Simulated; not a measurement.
## Phonon-limited resistivity of YNiC2 (Amm2)

Wanted: the electron–phonon coupling λ, α²F(ω) and the phonon-limited resistivity of YNiC2 (Amm2), on meshes from cheap to dear.

Main program and level: unnamed code; DFT PBEsol, scalar-relativistic, plane waves, PAW; PAW set soft_1.

**What experiment says.**

For YNiC2 (arc-melted polycrystal), “Charge density wave and large non-saturating magnetoresistance in YNiC2 and LuNiC2” (2019, arxiv:1905.02919) gives, by low-temperature specific heat, relaxation method: Sommerfeld coefficient γ (electronic specific heat coefficient) 1.65 ± 0.01 mJ/(mol K²).

## Step 1: Set-up

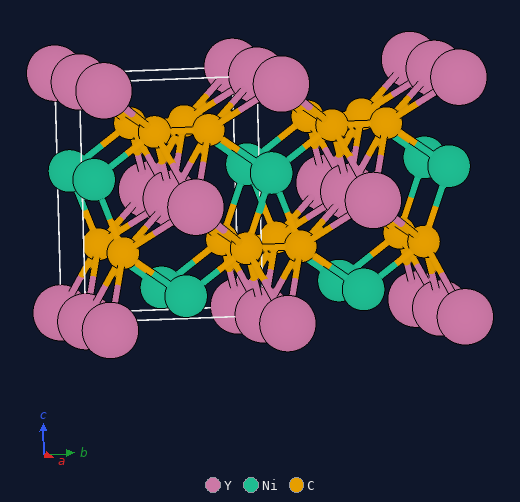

The cell as given, slightly off an axis (yttrium pink, nickel teal, carbon orange). 2×2×1 cells are drawn. This picture shows the conventional cell, with its axes. Some periodic images of atoms are drawn too.

## Step 2: A first look on a coarse mesh

One cheap point first: pressure, gap and cost.

The input, input.yaml:

```yaml
crystal:
  lattice:
    - [3.61051776, 0.0, 0.0]
    - [0.0, 2.24279581, 2.99123466]
    - [0.0, -2.24279581, 2.99123466]
  atoms:
    - { symbol: "Y", position: [0.0, 0.00313647, 0.00313647] }
    - { symbol: Ni, position: [0.5, 0.61343209, 0.61343209] }
    - { symbol: C, position: [0.5, 0.45584038, 0.15059106] }
    - { symbol: C, position: [0.5, 0.15059106, 0.45584038] }
kpoints:
  mp_grid: { grid: [6, 6, 6] }
hamiltonian:
  xc: pbesol
  pseudopotentials: { kind: paw, paw: { folder: soft_1 }, xc_functional: pbe }
scf:
  occupations: { method: gaussian, width: 0.1 }
output:
  forces: true
  stress: true
  eigenvalues: true
```

On the command line:

```console
$ dft run input.yaml --threads 8 --pin off --max-ram 20480MiB --backend cpu --events-out ev --progress --plain --runs-dir out
```

Numbers of over 12 decimals in the logs are rounded to 6 here.

Output:

```text
[the first part of the log is left out]
Fermi energy:    13.835616 eV
--- Per-component energies (eV) ---
  E_band       = -409.385865
  E_kinetic    = 831.154683
  E_local      = -4524.881025  (includes V_loc(G=0)·N_el)
  E_nonlocal   = -42.846681
  E_hartree    = 2221.351419
  E_xc         = -385.053769
  E_vxc        = -468.874011  (∫ρ·V_xc dr)
  E_paw        = -4574.793861  (= ΣΔE_a)
  E_vpaw       = -646.643285  (= ΣTr[D̂ρ^β])
  E_aug_tail   = 0.000976  (compensation charges beyond the density's cutoff)
  E_ewald      = -3620.375441
  E_core_change = 0.388264  (= ΣΔE_core)
  E_smearing   = -0.008395  (= −TS)
  E_closure    = 0.000000  (closes the sum)
  Σ components = -10095.063831   (vs F -10095.063831, Δ=0.00e0)
--- Forces (eV/Å), atoms counted from 1 ---
  atom   1  Y      0.00000000     0.00000000     0.00208612
  atom   2  Ni     0.00000000     0.00000000     0.05549401
  atom   3  C      0.00000000     0.12612148    -0.02878682
  atom   4  C      0.00000000    -0.12612148    -0.02878682
  max |Σ_I F_I| component: 6.49e-6 eV/Å
--- Stress (GPa, compression-positive) ---
       -4.093696       0.000000       0.000000
        0.000000      -2.496137       0.000000
        0.000000       0.000000      -4.215316
  P = ⅓ Tr σ = -3.6017 GPa (-36.017 kbar)
--- Band table (eV; the first three rows and the last of 52) ---
  k-point 0: bands = ["-89.8772", "-50.6071", "-50.5594", "-50.1075", "-28.5856", "-8.6479", "-8.5678", "-8.5347", "-2.0439", "5.4573", "7.0179", "8.4987", "9.7766", "10.3025", "11.1535", "11.4883", "11.7779", "12.6153", "14.2408", "14.2727", "15.7160", "17.3819", "17.5172"]
  k-point 1: bands = ["-89.8772", "-50.6072", "-50.5595", "-50.1075", "-28.5814", "-8.6393", "-8.6390", "-8.5475", "-1.8857", "5.1220", "7.1948", "8.7882", "9.5310", "10.4545", "11.1912", "11.2204", "11.4976", "12.3676", "14.1289", "15.0215", "15.6501", "17.3190", "17.4185"]
  k-point 2: bands = ["-89.8772", "-50.6073", "-50.5597", "-50.1075", "-28.5730", "-8.8004", "-8.6219", "-8.5465", "-1.5561", "4.5623", "7.5950", "9.0992", "9.1036", "10.2872", "10.7729", "11.2533", "11.6351", "12.2063", "14.0486", "15.3533", "15.9331", "17.3241", "17.7184"]
  k-point 51: bands = ["-89.8771", "-50.6074", "-50.5601", "-50.1083", "-28.5310", "-8.9642", "-8.7715", "-8.6658", "-1.3045", "5.5784", "6.4075", "8.1081", "8.6247", "10.0634", "10.6892", "11.5925", "12.0557", "12.2363", "13.1418", "15.7392", "18.1731", "18.7929", "19.1585"]
```

The job ended after 1.2 s (8 threads of Arm Neoverse V1, shared host; peak memory 0.45 GiB; 7.5 s of CPU time).

This run has no spin polarisation, although Ni can carry a moment.

This step gave:

| Property | Result |
| --- | --- |
| pressure | -3.602 GPa |
| volume per atom | 12.11 Å³/atom |
| metallic on mesh | yes |
| gap on the k-mesh | 0 eV |

The start is at -3.6 GPa on this mesh and has no gap.

## Step 3: Relaxing cell and atoms

The structure is brought to rest under this functional.

Changes to input.yaml since step 2:

```diff
@@ -11,3 +11,3 @@
 kpoints:
-  mp_grid: { grid: [6, 6, 6] }
+  mp_grid: { grid: [8, 8, 8] }
 hamiltonian:
@@ -21 +21,6 @@
   eigenvalues: true
+relax:
+  adjacent_minimum: "off"
+  f_tol: 0.005
+  max_steps: 80
+  cell: { stress_tol: 0.05 }
```

Output:

```text
[...]
Crystal: 4 atoms, lattice volume = 48.444 Å³
Basis set: ecut = 420 eV, 955 PW (Γ), exchange–correlation on 50×50×50 points (8 copies of the dense FFT grid, shifted against one another)
Bands: 23, of which v1, the nominal top of the filled ones, is band 19 counted from 1 (18 counted from 0)
Symmetry: 4 space group operations
[...]
k-points: 105 of 512 (time reversal used)
[...]
SCF iter   1: F=—  HF=-10095.591044 eV  |F-HF|=—  |Δ(HF+E_count)|=         —  Δρ=7.59e-2  dr2=1.93e0  ethr=3.10e-3  ⟨swp⟩=5.0  Hψ=9070  notcnv=0
[...]
SCF iter  10: F=-10095.067107 eV  HF=-10095.067107 eV  |F-HF|=3.73e-9  |Δ(HF+E_count)|=   2.51e-8  Δρ=2.80e-6  dr2=5.46e-9  ethr=2.70e-10  ⟨swp⟩=6.0  Hψ=8885  notcnv=0
SCF 1 converged in 10 iterations: F = -10095.067107 eV  dr2 = 5.46e-9
[...]
relax step   1: F+E_penalty+E_count = -10095.06710664 eV  Δ(F+E_penalty+E_count) = +0.000e0 eV  max|allowed force component| = 1.363e-1 eV/Å  Δτ_max = 0.0000 Å  P = -3.571 GPa  Ω = 48.444 Å³  (10 SCF iters, dr2 threshold 1.00e-7 eV, accepted)
Crystal: 4 atoms, lattice volume = 46.439 Å³
Basis set: ecut = 420 eV, 917 PW (Γ), exchange–correlation on 50×50×50 points (8 copies of the dense FFT grid, shifted against one another)
[...]
iter 1 solved again at ethr=1.95e-4 eV; its pass at ethr=3.10e-3 eV (dr2=7.21e-2 eV) is discarded
[...]
SCF iter   7: F=-10095.068193 eV  HF=-10095.068193 eV  |F-HF|=7.59e-8  |Δ(HF+E_count)|=   5.23e-7  Δρ=2.31e-5  dr2=2.07e-7  ethr=1.08e-9  ⟨swp⟩=7.0  Hψ=12760  notcnv=0
SCF 2 converged in 7 iterations: F = -10095.068193 eV  dr2 = 2.07e-7
relax step   2: F+E_penalty+E_count = -10095.06819263 eV  Δ(F+E_penalty+E_count) = -1.086e-3 eV  max|allowed force component| = 9.262e-2 eV/Å  Δτ_max = 0.0084 Å  P = +2.223 GPa  Ω = 46.439 Å³  energy of the carried Pulay correction = +1.914e-3 eV  (7 SCF iters, dr2 threshold 4.00e-7 eV, rejected (line search))
Crystal: 4 atoms, lattice volume = 47.342 Å³
Basis set: ecut = 420 eV, 945 PW (Γ), exchange–correlation on 50×50×50 points (8 copies of the dense FFT grid, shifted against one another)
[...]
SCF iter  10: F=-10095.082854 eV  HF=-10095.082854 eV  |F-HF|=7.28e-12  |Δ(HF+E_count)|=  4.00e-11  Δρ=1.47e-7  dr2=1.19e-11  ethr=1.00e-12  ⟨swp⟩=5.0  Hψ=9349  notcnv=0
SCF 3 converged in 10 iterations: F = -10095.082854 eV  dr2 = 1.19e-11
relax step   3: F+E_penalty+E_count = -10095.08285371 eV  Δ(F+E_penalty+E_count) = -1.575e-2 eV  max|allowed force component| = 7.138e-2 eV/Å  Δτ_max = 0.0034 Å  P = -0.125 GPa  Ω = 47.342 Å³  energy of the carried Pulay correction = +1.042e-3 eV  (10 SCF iters, accepted)
[...]
relax step   4: F+E_penalty+E_count = -10095.08314203 eV  Δ(F+E_penalty+E_count) = -2.883e-4 eV  max|allowed force component| = 3.617e-2 eV/Å  Δτ_max = 0.0014 Å  P = +0.087 GPa  Ω = 47.274 Å³  energy of the carried Pulay correction = +1.107e-3 eV  (6 SCF iters, dr2 threshold 4.00e-7 eV, accepted)
[...]
relax step   5: F+E_penalty+E_count = -10095.08309209 eV  Δ(F+E_penalty+E_count) = +4.995e-5 eV  max|allowed force component| = 6.343e-2 eV/Å  Δτ_max = 0.0032 Å  P = -0.156 GPa  Ω = 47.301 Å³  energy of the carried Pulay correction = +1.082e-3 eV  (6 SCF iters, dr2 threshold 2.10e-7 eV, rejected (line search))
[...]
relax step   6: F+E_penalty+E_count = -10095.08319376 eV  Δ(F+E_penalty+E_count) = -5.173e-5 eV  max|allowed force component| = 2.094e-3 eV/Å  Δτ_max = 0.0018 Å  P = +0.005 GPa  Ω = 47.284 Å³  energy of the carried Pulay correction = +1.097e-3 eV  (8 SCF iters, accepted)
Basis set: ecut = 420 eV, 945 PW (Γ), exchange–correlation on 48×50×50 points (8 copies of the dense FFT grid, shifted against one another)
[...]
SCF iter   6: F=-10095.082230 eV  HF=-10095.082230 eV  |F-HF|=3.64e-12  |Δ(HF+E_count)|=    0.00e0  Δρ=4.17e-8  dr2=4.22e-13  ethr=1.00e-12  ⟨swp⟩=3.5  Hψ=8414  notcnv=0
SCF 7 converged in 6 iterations: F = -10095.082230 eV  dr2 = 4.22e-13
relax step   7: F+E_penalty+E_count = -10095.08222986 eV  Δ(F+E_penalty+E_count) = +9.639e-4 eV  max|allowed force component| = 2.099e-3 eV/Å  Δτ_max = 0.0000 Å  P = -0.027 GPa  Ω = 47.284 Å³  stress off target by 3.87e-2 GPa  SCF on the basis re-selected at this cell (its energy is not comparable with the rows above)  (6 SCF iters)
basis re-selected at this cell: Δ(F+E_penalty+E_count) = +9.639e-4 eV, ΔP = -0.032 GPa vs the last step (what re-selecting the basis moved, of the pressure what is left beyond the Pulay correction that the steps carried, after the strain that the cell walked since its last selection, with what the two solves' SCF thresholds leave and, on support functions, any second-order correction that the steps lacked; it is no measure of the basis error at this ecutwfc). The dense FFT grid was sized anew with the basis: this SCF ran on 24×25×25 points, the steps before it on 25×25×25, so part of this shift can come from that change (see relax.cell in the input reference). [rest of the remark cut]
SCF converged after 6 iterations
Free energy (F): -10095.082230 eV
[...]
Internal energy: -10095.075851 eV  (E = F + TS)
E sigma→0 (E₀):  -10095.079041 eV
Entropy (-TS):   -0.006378 eV (-1.595 meV/atom)
Fermi energy:    14.202943 eV
[...]
--- Forces (eV/Å), atoms counted from 1 ---
  atom   1  Y     -0.00000000     0.00000000     0.00065132
  atom   2  Ni     0.00000000     0.00000000    -0.00209908
  atom   3  C      0.00000000    -0.00022063     0.00072398
  atom   4  C     -0.00000000     0.00022063     0.00072398
  max |Σ_I F_I| component: 2.06e-7 eV/Å
--- Stress (GPa, compression-positive) ---
       -0.038711      -0.000000       0.000000
       -0.000000      -0.014581      -0.000000
        0.000000      -0.000000      -0.026697
  P = ⅓ Tr σ = -0.0267 GPa (-0.267 kbar)
--- Band table (eV; the first three rows and the last of 105) ---
  k-point 0: bands = [... 15 lower, 11.8318, 12.0637, 12.9714, 14.6314, 14.6630, 16.1164, 17.8664, 18.0324]
  k-point 1: bands = [... 15 lower, 11.7117, 11.8374, 12.7959, 14.5427, 15.1621, 16.0863, 17.8192, 17.9134]
  k-point 2: bands = [... 15 lower, 11.5910, 11.8845, 12.5908, 14.4932, 15.8921, 15.9363, 17.7940, 18.0546]
  k-point 104: bands = [... 15 lower, 11.9238, 12.4318, 12.5741, 13.5526, 16.1180, 18.5409, 19.2978, 19.7390]
--- Relaxed structure (6 steps of the walk, 4 accepted, 1 SCFs on fresh bases) ---
  F+E_penalty+E_count = -10095.08222986 eV   max|allowed force component| = 2.099e-3 eV/Å   (the final SCF, on the basis selected at the relaxed cell)
  cell:  # Å, volume = 47.2841 Å³
    - [3.561957, 0.0, 0.0]
    - [0.0, 2.239553, 2.963707]
    - [0.0, -2.239553, 2.963707]
  atoms:
    - { symbol: Y, position: [0.0, 0.00329348, 0.00329348] }
    - { symbol: Ni, position: [0.500000, 0.613983, 0.613983] }
    - { symbol: C, position: [0.500000, 0.456040, 0.149684] }
    - { symbol: C, position: [0.500000, 0.149684, 0.456040] }
```

Elapsed: 15 s, on 8 threads; peak memory 0.56 GiB.

Relaxation path:

| step | energy less that of the first step (eV) | largest force component (eV/Å) | pressure (GPa) | volume (Å³) |
| --- | --- | --- | --- | --- |
| 1 | 0.0000 | 0.1363 | -3.57 | 48.44 |
| 2 | -0.0011 | 0.0926 | 2.22 | 46.44 |
| 3 | -0.0157 | 0.0714 | -0.13 | 47.34 |
| 4 | -0.0160 | 0.0362 | 0.09 | 47.27 |
| 5 | -0.0160 | 0.0634 | -0.16 | 47.30 |
| 6 | -0.0161 | 0.0021 | 0.01 | 47.28 |
| 7* | -0.0151 | 0.0021 | -0.03 | 47.28 |

Relaxation steps marked * repeat the geometry before them on a plane-wave basis chosen anew for their cell, so energy and pressure can jump there. Relaxation steps 2, 5 were tried and not accepted.

Forces are held to the 4 operations that the run works with; a distortion that breaks them can't arise in this run.

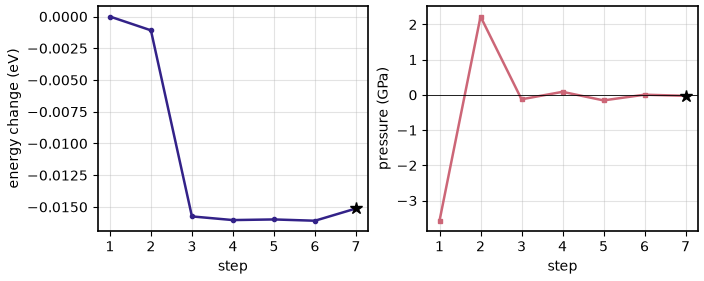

Energy and pressure along the relaxation. Stars mark steps on a basis chosen anew.

| conventional cell, symmetrised | before | after | change |
| --- | --- | --- | --- |
| a (Å) | 3.611 | 3.562 | -1.3 % |
| b (Å) | 4.486 | 4.479 | -0.1 % |
| c (Å) | 5.982 | 5.927 | -0.9 % |
| volume (Å³/atom) | 12.11 | 11.82 | -2.4 % |

Final coordinates:

```
Y Ni C
1.0
     3.56196    0.00000    0.00000
     0.00000    2.23955    2.96371
     0.00000   -2.23955    2.96371
Y Ni C
1 1 2
Direct
  0.00000 0.00329 0.00329
  0.50000 0.61398 0.61398
  0.50000 0.45604 0.14968
  0.50000 0.14968 0.45604
```

Numbers from this step:

* pressure: -0.02666 GPa
* volume per atom: 11.82 Å³/atom

The largest force is now 0.0021 eV/Å and the largest stress component 0.039 GPa.

## Step 4: Relaxing tightly for phonons

Phonons are second derivatives about the minimum, so the remaining forces must be small: the thresholds are tightened.

input.yaml, the sections that differ from step 3:

```yaml
crystal:
  lattice:
    - [3.5619568741, 0.0, 0.0]
    - [0.0, 2.239553085, 2.9637071992]
    - [0.0, -2.239553085, 2.9637071992]
  atoms:
    - { symbol: "Y", position: [0.0, 0.0032934846, 0.0032934846] }
    - { symbol: Ni, position: [0.5, 0.6139829643, 0.6139829643] }
    - { symbol: C, position: [0.5, 0.4560399858, 0.1496835654] }
    - { symbol: C, position: [0.5, 0.1496835654, 0.4560399858] }
scf:
  occupations: { method: methfessel_paxton, width: 0.2 }
relax:
  adjacent_minimum: "off"
  f_tol: 0.001
  max_steps: 60
  cell: { stress_tol: 0.01 }
# kpoints, hamiltonian, output: as in step 3
```

Output:

```text
[the first part of the log is left out]
  E_aug_tail   = 0.000938  (compensation charges beyond the density's cutoff)
  E_ewald      = -3653.598579
  E_core_change = 0.388264  (= ΣΔE_core)
  E_smearing   = 0.001537  (= −TS)
  E_closure    = 0.000000  (closes the sum)
  Σ components = -10095.079061   (vs F -10095.079061, Δ=0.00e0)
--- Forces (eV/Å), atoms counted from 1 ---
  atom   1  Y      0.00000000     0.00000000     0.00000272
  atom   2  Ni     0.00000000     0.00000000    -0.00062608
[...]
0.000000       0.000000       0.006343
  P = ⅓ Tr σ = -0.0001 GPa (-0.001 kbar)
--- Band table (eV; the first three rows and the last of 105) ---
[...]
--- Relaxed structure (4 steps of the walk, 4 accepted, 1 SCFs on fresh bases) ---
[...]
cell:  # Å, volume = 47.2730 Å³
    - [3.561550, 0.0, 0.0]
    - [0.0, 2.239920, 2.962862]
    - [0.0, -2.239920, 2.962862]
  atoms:
    - { symbol: Y, position: [0, 0.00334398, 0.00334398] }
    - { symbol: Ni, position: [0.5, 0.613981, 0.613981] }
    - { symbol: C, position: [0.5, 0.455996, 0.149680] }
    - { symbol: C, position: [0.5, 0.149680, 0.455996] }
```

Run time: 8.5 s. Hardware: 8 threads; peak memory 0.55 GiB.

Little changed from the start: no atom moved by 0.005 Å and no cell edge by 0.1 %.

This step gave:

```yaml
pressure: -5.27e-5 GPa
```

The largest force is now 6.3e-4 eV/Å and the largest stress component 0.0088 GPa, small enough for phonons.

[end of part 1 of 3]

[Logs are printed without paths, hosts, clocks, repeated set-up lines and the standing remarks that a program may print on its own settings, such as how far it seeks lower states.]

[Hosts, paths, dates, database ids (printed as entryN), source tags and the programs' standing remarks are cut or masked in the printed files.]
